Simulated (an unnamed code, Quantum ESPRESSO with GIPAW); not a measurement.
**LiBH4: NMR parameters from first principles**

What would the 7Li NMR spectrum of LiBH4 look like, and which site gives which line?

Method: DFT, PBEsol, plane-wave PAW (pslibrary 1.0.0 recipes), scalar-relativistic, GIPAW; a patched development version of the program, in Quantum ESPRESSO with GIPAW 8.0dev (patched build).

### Step 1. The starting structure

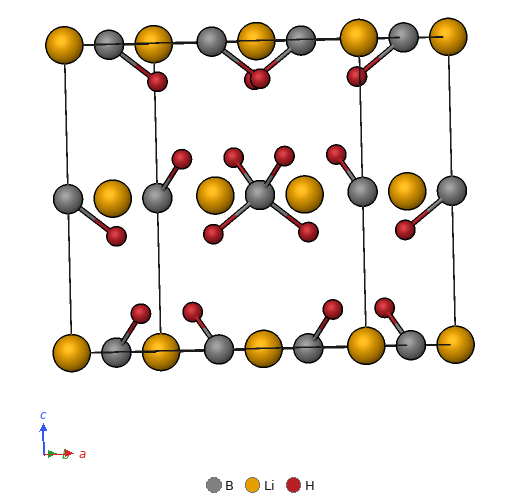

Start, viewed slightly off an axis; boron grey, lithium orange, hydrogen red. This picture shows the conventional cell, with its axes. Some periodic images of atoms are drawn too.

The cell is a computed entry of the Materials Project; it need not be the form that is stable at ambient conditions.

This structure had its atoms relaxed beforehand (DFT, PBEsol, plane-wave PAW, default files (PAW set soft_2), scalar-relativistic, the unnamed code), starting from the database entry, since shieldings follow bond lengths closely.

### Step 2. Self-consistent run

The shielding is a linear response of the occupied states, which this run provides. It is converged far beyond what an energy needs, since the response uses the wavefunctions themselves. No empty states are asked for: the response is solved without them. The mesh has a spacing of 0.28 Å⁻¹ at most. The PAW files were made with ld1.x from the pslibrary 1.0.0 recipes, with GIPAW reconstruction switched on.

Input file scf.in:

```
&control
  calculation = 'scf'
  prefix = 'x'
  outdir = './tmp/'
  pseudo_dir = './'
/
&system
  ibrav = 0
  nat = 6
  ntyp = 3
  ecutwfc = 55
  ecutrho = 330
  nbnd = 5
/
&electrons
  conv_thr = 1.0d-10
  mixing_beta = 0.7
  electron_maxstep = 100
/
ATOMIC_SPECIES
  B 10.810 B.pbesol-n-kjpaw_psl.1.0.0-gipaw.UPF
  Li 6.940 Li.pbesol-sl-kjpaw_psl.1.0.0-gipaw.UPF
  H 1.008 H.pbesol-kjpaw_psl.1.0.0-gipaw.UPF
CELL_PARAMETERS angstrom
  0.00000000 2.85531900 2.85531900
  2.85531900 0.00000000 2.85531900
  2.85531900 2.85531900 0.00000000
ATOMIC_POSITIONS crystal
  B 0.50000000 0.50000000 0.50000000
  Li 0.00000000 -0.00000000 0.00000000
  H 0.12846817 0.62384394 0.62384394
  H 0.62384394 0.62384394 0.62384394
  H 0.62384394 0.62384394 0.12846817
  H 0.62384394 0.12846817 0.62384394
K_POINTS automatic
  7 7 7 0 0 0
```

Launch:

```sh
> mpirun -np 4 pw.x -nk 4 -in scf.in > scf.out
```

Log:

```text
using ibrav=0 with symmetry is DISCOURAGED, use correct ibrav instead

     bravais-lattice index     =            0
     lattice parameter (alat)  =       7.6308  a.u.
     unit-cell volume          =     314.1887 (a.u.)^3
     number of atoms/cell      =            6
     number of atomic types    =            3
     number of electrons       =        10.00
     number of Kohn-Sham states=            5
     kinetic-energy cutoff     =      55.0000  Ry
     charge density cutoff     =     330.0000  Ry
     scf convergence threshold =      1.0E-10
     mixing beta               =       0.7000
     number of iterations used =            8  plain     mixing
     Exchange-correlation= SLA-PW-PSX-PSC
                           (   1   4  10   8   0   0   0)
[...]
B                 3.00    10.81000     B ( 1.00)
     Li                3.00     6.94000     Li( 1.00)
     H                 1.00     1.00800     H ( 1.00)

     24 Sym. Ops. (no inversion) found
[...]
number of k points=    20
[...]
Dense  grid:    31879 G-vectors     FFT dimensions: (  45,  45,  45)

     Smooth grid:    17261 G-vectors     FFT dimensions: (  40,  40,  40)

     Check: negative core charge=   -0.000001

     Initial potential from superposition of free atoms

     starting charge       9.9949, renormalised to      10.0000
     Starting wfcs are   13 randomized atomic wfcs

     Self-consistent Calculation

     iteration #  1     ecut=    55.00 Ry     beta= 0.70
     Davidson diagonalization with overlap
     ethr =  1.00E-02,  avg # of iterations =  2.0

     total energy              =     -30.72896902 Ry
     estimated scf accuracy    <       0.48091268 Ry

     iteration #  2     ecut=    55.00 Ry     beta= 0.70
     Davidson diagonalization with overlap
     ethr =  4.81E-03,  avg # of iterations =  2.0

     total energy              =     -30.82641875 Ry
     estimated scf accuracy    <       0.05895082 Ry

     iteration #  3     ecut=    55.00 Ry     beta= 0.70
     Davidson diagonalization with overlap
     ethr =  5.90E-04,  avg # of iterations =  2.7

     total energy              =     -30.84183828 Ry
     estimated scf accuracy    <       0.00053150 Ry

[...]
total energy              =     -30.84385519 Ry
[...]
iteration # 15     ecut=    55.00 Ry     beta= 0.70
     Davidson diagonalization with overlap
     ethr =  1.91E-11,  avg # of iterations =  2.0

     total energy              =     -30.84385519 Ry
     estimated scf accuracy    <          1.3E-10 Ry

     iteration # 16     ecut=    55.00 Ry     beta= 0.70
     Davidson diagonalization with overlap
     ethr =  1.27E-12,  avg # of iterations =  4.8

     End of self-consistent calculation
     [one-electron energies left out]

!    total energy              =     -30.84385519 Ry
     total all-electron energy =       -69.097638 Ry
     estimated scf accuracy    <          9.6E-11 Ry

     The total energy is the sum of the following terms:
     one-electron contribution =     -10.22076804 Ry
     hartree contribution      =       6.09835314 Ry
     xc contribution           =      -9.20632499 Ry
     ewald contribution        =     -12.62975876 Ry
     one-center paw contrib.   =      -4.88535654 Ry

     convergence has been achieved in  16 iterations
[...]
JOB DONE.
```

It converged in 16 cycles to an estimated accuracy of 1e-10 Ry, on 20 irreducible k-points.

### Step 3. GIPAW: job nmr

A uniform field breaks periodicity, so gipaw.x applies it as a wave of small q and takes the limit. It solves for the first-order states, builds the induced current and gets the field at each nucleus by Biot–Savart; the PAW spheres add what the smooth waves miss near the nuclei. pawproj makes the reconstruction use the PAW data sets' own projectors.

Input file nmr.in:

```
&inputgipaw
  job = 'nmr'
  prefix = 'x'
  tmp_dir = './tmp/'
  restart_mode = 'from_scratch'
  verbosity = 'low'
  q_gipaw = 0.01
  spline_ps = .true.
  conv_threshold = 1.0d-14
  use_nmr_macroscopic_shape = .false.
  pawproj(1) = .true.
  pawproj(2) = .true.
  pawproj(3) = .true.
/
```

Launch:

```sh
> mpirun -np 4 gipaw.x -in nmr.in > nmr.out
```

Log:

```text
[banner, memory and clock lines left out]
[a note of our patched build left out]

     Parallelizing q-star over 1 images

     IMPORTANT: XC functional enforced from input :
     Exchange-correlation= PBESOL
                           (   1   4  10   8   0   0   0)
     Any further DFT definition will be discarded
     Please, verify this is what you really want

     Check: negative core charge=   -0.000001
[...]
projs nearly linearly dependent: l=0  n1,n2= 1, 2  s=  0.99970544
[...]
alpha_pv=     87.4164 eV

     spline_ps is .false., expect some extrapolation errors

     q-space interpolation up to    66.00 Rydberg

     GIPAW job: nmr
     NMR macroscopic correction: no
[...]
Computing the magnetic susceptibility     isolve=0    ethr=  0.1000E-13
     Starting from scratch
     k-point #    1 of    20      pool #  1
[...]
End of magnetic susceptibility calculation

     f-sum rule (1st term):
            -8.7494         -0.0000         -0.0000
            -0.0000         -8.7494         -0.0000
             0.0000          0.0000         -8.7494

     f-sum rule (2nd term):
             0.0091          0.0000          0.0000
             0.0000          0.0091          0.0000
             0.0000          0.0000          0.0091

     f-sum rule (should be    -8.7399):
            -8.7403         -0.0000         -0.0000
            -0.0000         -8.7403         -0.0000
             0.0000          0.0000         -8.7403

[... susceptibilities left out ...]
     Contributions to the NMR chemical shifts: -------------------------------

     Macroscopic shape contribution in ppm:                    0.00
             0.0000          0.0000          0.0000
             0.0000          0.0000          0.0000
             0.0000          0.0000          0.0000

     Core contribution in ppm:

     Atom  1  B   pos: (  0.707107  0.707107  0.707107)  core sigma:         164.77
     Atom  2  Li  pos: (  0.000000  0.000000  0.000000)  core sigma:           0.00
     Atom  3  H   pos: (  0.882249  0.531965  0.531965)  core sigma:           0.00
     Atom  4  H   pos: (  0.882249  0.882249  0.882249)  core sigma:           0.00
     Atom  5  H   pos: (  0.531965  0.531965  0.882249)  core sigma:           0.00
     Atom  6  H   pos: (  0.531965  0.882249  0.531965)  core sigma:           0.00

     Bare contribution in ppm:

     Atom  1  B   pos: (  0.707107  0.707107  0.707107)  bare sigma:          -4.73
[...]
Atom  2  Li  pos: (  0.000000  0.000000  0.000000)  bare sigma:          14.79
[...]
Atom  3  H   pos: (  0.882249  0.531965  0.531965)  bare sigma:          22.31
[...]
Atom  4  H   pos: (  0.882249  0.882249  0.882249)  bare sigma:          22.31
[...]
Atom  5  H   pos: (  0.531965  0.531965  0.882249)  bare sigma:          22.31
[...]
Atom  6  H   pos: (  0.531965  0.882249  0.531965)  bare sigma:          22.31
[...]
Diamagnetic contribution in ppm:

     Atom  1  B   pos: (  0.707107  0.707107  0.707107)  dia sigma:           3.32
[...]
Atom  2  Li  pos: (  0.000000  0.000000  0.000000)  dia sigma:          71.57
[...]
Atom  3  H   pos: (  0.882249  0.531965  0.531965)  dia sigma:           1.04
[...]
Atom  4  H   pos: (  0.882249  0.882249  0.882249)  dia sigma:           1.04
[...]
Atom  5  H   pos: (  0.531965  0.531965  0.882249)  dia sigma:           1.04
[...]
Atom  6  H   pos: (  0.531965  0.882249  0.531965)  dia sigma:           1.04
[...]
Paramagnetic contribution in ppm:

     Atom  1  B   pos: (  0.707107  0.707107  0.707107)  para sigma:         -20.24
[...]
Atom  2  Li  pos: (  0.000000  0.000000  0.000000)  para sigma:          -0.91
[...]
Atom  3  H   pos: (  0.882249  0.531965  0.531965)  para sigma:           0.00
[...]
Atom  4  H   pos: (  0.882249  0.882249  0.882249)  para sigma:           0.00
[...]
Atom  5  H   pos: (  0.531965  0.531965  0.882249)  para sigma:           0.00
[...]
Atom  6  H   pos: (  0.531965  0.882249  0.531965)  para sigma:           0.00
[...]
Paramagnetic US occ-occ contribution in ppm:

     Atom  1  B   pos: (  0.707107  0.707107  0.707107)  para_oo sigma:          -0.01
[...]
Atom  2  Li  pos: (  0.000000  0.000000  0.000000)  para_oo sigma:          -0.00
[...]
Atom  3  H   pos: (  0.882249  0.531965  0.531965)  para_oo sigma:           0.00
[...]
Atom  4  H   pos: (  0.882249  0.882249  0.882249)  para_oo sigma:           0.00
[...]
Atom  5  H   pos: (  0.531965  0.531965  0.882249)  para_oo sigma:           0.00
[...]
Atom  6  H   pos: (  0.531965  0.882249  0.531965)  para_oo sigma:           0.00
[...]
Paramagnetic US L_R Q_R contribution in ppm:

     Atom  1  B   pos: (  0.707107  0.707107  0.707107)  para_lq sigma:          -2.82
[...]
Atom  2  Li  pos: (  0.000000  0.000000  0.000000)  para_lq sigma:          -0.05
[...]
Atom  3  H   pos: (  0.882249  0.531965  0.531965)  para_lq sigma:           0.00
[...]
Atom  4  H   pos: (  0.882249  0.882249  0.882249)  para_lq sigma:           0.00
[...]
Atom  5  H   pos: (  0.531965  0.531965  0.882249)  para_lq sigma:           0.00
[...]
Atom  6  H   pos: (  0.531965  0.882249  0.531965)  para_lq sigma:           0.00
[...]
Total NMR chemical shifts in ppm: ---------------------------------------
     (adopting the Simpson convention for anisotropy and asymmetry)-----------

     Atom  1  B   pos: (  0.707107  0.707107  0.707107)  Total sigma:         140.29
           140.2911         -0.0000         -0.0000
            -0.0000        140.2911         -0.0000
            -0.0000         -0.0000        140.2911

     B       1    anisotropy:      0.00    eta:    0.0000
[...]
Atom  2  Li  pos: (  0.000000  0.000000  0.000000)  Total sigma:          85.40
            85.3976          0.0000          0.0000
            -0.0000         85.3976          0.0000
             0.0000          0.0000         85.3976

     Li      2    anisotropy:      0.00    eta:    0.0000
[...]
Atom  3  H   pos: (  0.882249  0.531965  0.531965)  Total sigma:          23.35
            23.3514         -1.6853         -1.6853
            -1.6853         23.3514          1.6853
            -1.6853          1.6853         23.3514

     H       3    anisotropy:      5.06    eta:    0.0000
[...]
Atom  4  H   pos: (  0.882249  0.882249  0.882249)  Total sigma:          23.35
[... its tensor is left out ...]
     Atom  5  H   pos: (  0.531965  0.531965  0.882249)  Total sigma:          23.35
[... its tensor is left out ...]
     Atom  6  H   pos: (  0.531965  0.882249  0.531965)  Total sigma:          23.35
[... its tensor is left out ...]
```

The f-sum rule is met to 4.0e-4 of 8.7 (0.005 %). Converged shieldings require that this miss be small, but a small miss does not prove them.

From the symmetric part of each tensor, with principal values σ11 ≤ σ22 ≤ σ33: σ_iso is their mean, the span is σ33 − σ11 and the skew 3(σ_iso − σ22)/span. (gipaw.x prints an anisotropy in another convention.)

```tsv
site	atom no.	atoms in cell	σ_iso (ppm)	span (ppm)	skew
B	1	1	140.3	0.0	-
Li	2	1	85.40	0.00	-
H	3	4	23.35	5.06	1.00
```

The macroscopic shape term is switched off. For a spherical sample the valence susceptibility of this run would add about 6 ppm to every site, a rough estimate, since the susceptibility converges slowly and lacks part of the PAW terms. Differences within the crystal don't depend on it, but shieldings of different compounds can't be compared to better than a few ppm without it.

B and Li sit on cubic site symmetry, where the tensor must be isotropic. An axis of order three or more runs through H, so two principal values coincide and the skew is ±1. In this run the largest span is that of H (site symmetry 3m), with principal values 21.67, 21.67 and 26.72 ppm. On H the most shielded direction lies along its short bond to B.

### Step 4. Field gradients

2H has a quadrupole moment, which couples to the field gradient and broadens the lines. The gradient is a property of the ground-state density and needs no response; it is taken from a second code that counts the whole PAW charge. C_Q = eQV_zz/h, with Q = 0.00285783 barn for 2H.

This step: DFT, PBEsol, plane-wave PAW, default files (PAW set soft_2), scalar-relativistic, field gradients (unnamed code), on the same atoms.

Input file input.yaml:

```yaml
crystal:
  lattice:
    - [0.0, 2.855319, 2.855319]
    - [2.855319, 0.0, 2.855319]
    - [2.855319, 2.855319, 0.0]
  atoms:
    - { symbol: B, position: [0.5, 0.5, 0.5] }
    - { symbol: Li, position: [0.0, 0.0, 0.0] }
    - { symbol: H, position: [0.1284681722, 0.6238439426, 0.6238439426] }
    - { symbol: H, position: [0.6238439426, 0.6238439426, 0.6238439426] }
    - { symbol: H, position: [0.6238439426, 0.6238439426, 0.1284681722] }
    - { symbol: H, position: [0.6238439426, 0.1284681722, 0.6238439426] }
kpoints:
  mp_grid: { grid: [7, 7, 7] }
scf:
  occupations: { method: fixed }
hamiltonian:
  xc: pbesol
output:
  forces: false
  stress: false
  efg:
    quadrupole_moments_barn: { B: 0.04059, Li: -0.0401, H: 0.00285783 }
```

Launch:

```sh
> dft run input.yaml --threads 4 --pin off --max-ram 8192MiB --backend cpu --events-out ev --progress --plain --runs-dir out
```

Log:

```text
[... set-up, SCF cycles and energies left out ...]
--- PAW observables at the nuclei: V_zz in 10²¹ V/m², potentials from the cell's mean, atoms counted from 1 ---
  atom   1  B  V_zz =    +0.000000   η = 0.0000   by run symmetry: forbidden   C_q = +0.0000 MHz
  atom   2  Li V_zz =    +0.000000   η = 0.0000   by run symmetry: forbidden   C_q = -0.0000 MHz
  atom   3  H  V_zz =    +1.759439   η = 0.0000   by run symmetry: allowed   C_q = +0.1216 MHz
  atom   4  H  V_zz =    +1.759439   η = 0.0000   by run symmetry: allowed   C_q = +0.1216 MHz
  atom   5  H  V_zz =    +1.759439   η = 0.0000   by run symmetry: allowed   C_q = +0.1216 MHz
  atom   6  H  V_zz =    +1.759439   η = 0.0000   by run symmetry: allowed   C_q = +0.1216 MHz
[the lines on potentials at the nuclei are left out]
```

It took 0.47 s on 4 threads; peak memory 0.33 GiB; 1 s of CPU time.

The same from gipaw.x, job efg, which warns that it leaves out the neighbours' augmentation charge. V_zz in 10²¹ V/m²:

```tsv
site	unnamed code	gipaw.x	η_Q, first	η_Q, second
H	1.759	1.528	0.00	0.00
```

Among gradients over 0.05 the ratio is farthest from one on H, by 13 %; the first column is used below.

### Step 5. NMR parameters by site

Spectra are read against a reference compound, and shifts rise as shieldings fall. A slope other than one corrects for the functional's tendency to overstate or understate differences of shielding. For ¹H and ⁷Li, with little paramagnetic shielding, slope and scatter come mostly from geometry, vibration and the shape term.

Shifts follow from reference lines fitted to measured solids with this functional and these files. 7Li: δ = (87.45 − σ), zero at aqueous Li+, fitted to 8 measured values, from Li2CO3, Li2O, Li2S, Li2Si2O5, LiBr, LiCl, LiF and LiPF6, with a scatter of 0.96 ppm r.m.s., with σ taken with the shape term of a sphere (6.4 ppm here); 1H: δ = (29.62 − σ) / 1.196, zero at TMS, fitted to 10 measured values, from Ca(BH4)2, Ca(OH)2, CsH2PO4, LiH, MgH2, NaH, NaOH and NH4H2PO4, with a scatter of 0.63 ppm r.m.s. (this compound left out), with σ taken with the shape term of a sphere (6.4 ppm here). Kinds of site that fitted badly were split off after the misses were seen, so the scatter is that of the points kept.

Covalently bonded atoms count as neighbours within 1.18 times the sum of their radii. Otherwise a cation's neighbours lie within 1.2 times its shortest bond (1.3 for large cations, each anion's radius taken off where they differ), and an anion's are the cations that count it.

```tsv
site	atom no.	atoms in cell	surroundings	bonds (Å)	δ_iso (ppm)	C_Q (MHz)	η_Q
B	1	1	BH4	1.225	-	0.00	0.00
Li	2	1	LiH12	2.370	-4.40	0.000	0.00
H	3	4	bound to B	1.225	-0.15	0.122	0.00
```

Simulated spectrum, 7Li fast MAS, 14.1 T (233.3 MHz), lines broadened by 0.5 ppm; rigid lattice, with dipolar and J couplings and satellite transitions left out: a single narrow line at -4.39 ppm.

Simulated spectrum, 1H MAS at 100 kHz, 16.4 T (698.3 MHz), lines broadened by 0.5 ppm; rigid lattice, with dipolar and J couplings left out: a single narrow line at -0.15 ppm.

### Step 6. What came out

| Item | Value |
| --- | --- |
| 7Li shift | -4.40 ppm |
| 1H shift | -0.15 ppm |
| 2H size of C_Q | 0.122 MHz |
| 11B shielding without shape term | 140.3 ppm |

**Reading.** 7Li has one site (LiH12), with isotropic shift -4.40 ppm. 1H has one site (bound to B), with isotropic shift -0.15 ppm. No sound run at another cutoff or mesh is at hand, so convergence rests on the f-sum rule and on experience with these files. Hydrogen's values are less sure: spans of ¹H carry errors of some ppm on PAW files, the bulk susceptibility matters on its narrow scale, and it is treated as a fixed classical nucleus at 0 K. Groups such as BH4 often reorient fast at room temperature, which averages anisotropies and couplings that this rigid-lattice calculation keeps whole. This build of gipaw.x prints that it is not audited and that its numbers are no references by themselves. It also reports spline_ps as false although the input sets it; why was not traced.

[Banner, clock, file and message-heading lines were taken out of the pw.x and gipaw.x logs.]

[Logs are printed without paths, hosts, clocks, repeated set-up lines and the standing remarks that a program may print on its own settings, such as how far it seeks lower states.]

[Hosts, paths, dates, database ids (printed as entryN), source tags and the programs' standing remarks are cut or masked in the printed files.]

[Where no reference line passes its bar on scatter, no shift is given, so a measured shift of this compound may stand uncompared.]
